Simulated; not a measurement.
# How λ of Cd changes with the meshes

Cadmium (Cd), hexagonal, space group P6₃/mmc (No. 194), with a = 2.998 Å and c = 5.934 Å. Computed with PBE. λ is the coupling constant of electrons and phonons, and the mesh of the coupling is the one on which the scattering of electrons was summed.

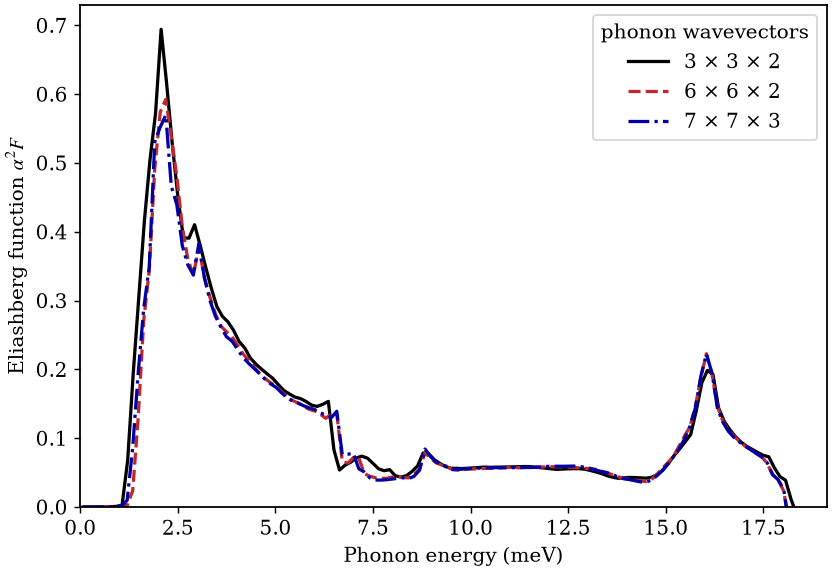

| phonon wavevectors | k-points | mesh of the coupling | λ | mean resistivity at 300 K (μΩ cm) |
| --- | --- | --- | --- | --- |
| 3 × 3 × 2 | 12 × 12 × 6 | 18 × 18 × 8 | 1.256 | 23.1 |
| 6 × 6 × 2 | 18 × 18 × 8 | 30 × 30 × 12 | 1.074 | 19.9 |
| 7 × 7 × 3 | 21 × 21 × 9 | 42 × 42 × 16 | 1.085 | 20.1 |

From the coarsest to the finest set of meshes λ goes from 1.256 to 1.085; the last step changes it by 1.0 %. The meshes of electrons and phonons grow together, so the change belongs to both. Halving the mesh of the coupling within the last run changes λ by 2 %, so it is settled no better than that. How far the last value still is from that of endlessly fine meshes can't be read off these runs.

Wall times of the underlying runs (DFPT phonons and electron-phonon coupling, PBE, Cd, 2 atoms, cutoff 420 eV), all on 1 × NVIDIA GB200 (shared by up to 2 runs) with 16 threads of Arm Neoverse V2, shared host:

| k-mesh | q-mesh | dense mesh | wall time |
| --- | --- | --- | --- |
| 12×12×6 | 3×3×2 | 18×18×8 | 29 s |
| 18×18×8 | 6×6×2 | 30×30×12 | 1.7 min |
| 21×21×9 | 7×7×3 | 42×42×16 | 4.1 min |
